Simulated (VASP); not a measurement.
# The crystal structure of NbAs

NbAs, tetragonal, space group I4₁md (No. 109), a = 3.420 Å and c = 11.534 Å. The picture shows the structure after relaxing cell and atoms with LDA in VASP.

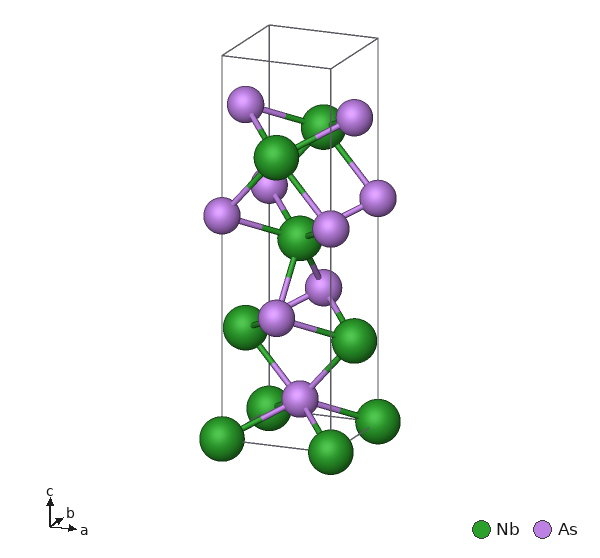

The picture shows more atoms than one cell owns: a corner is shared by eight cells, an edge by four and a face by two. That gives:

```
element       place  drawn  share of each  atoms
     Nb  on an edge      4            1/4      1
     Nb   on a face      4            1/2      2
     Nb      inside      1              1      1
     As  on an edge      4            1/4      1
     As   on a face      4            1/2      2
     As      inside      1              1      1
```

So the cell holds 4 Nb and 4 As, which is four formula units of NbAs.

Its volume is 134.88 Å³ and the atoms in it weigh 671.31 u, so the density is 671.31 × 1.6605 / 134.88 = 8.26 g/cm³.

The run (VASP, cell relaxation, LDA, NbAs, 4 atoms, k-mesh 10×10×10, cutoff 450 eV) took 42 s on 8 MPI ranks of AMD EPYC 7R43 (Zen 3), shared host.
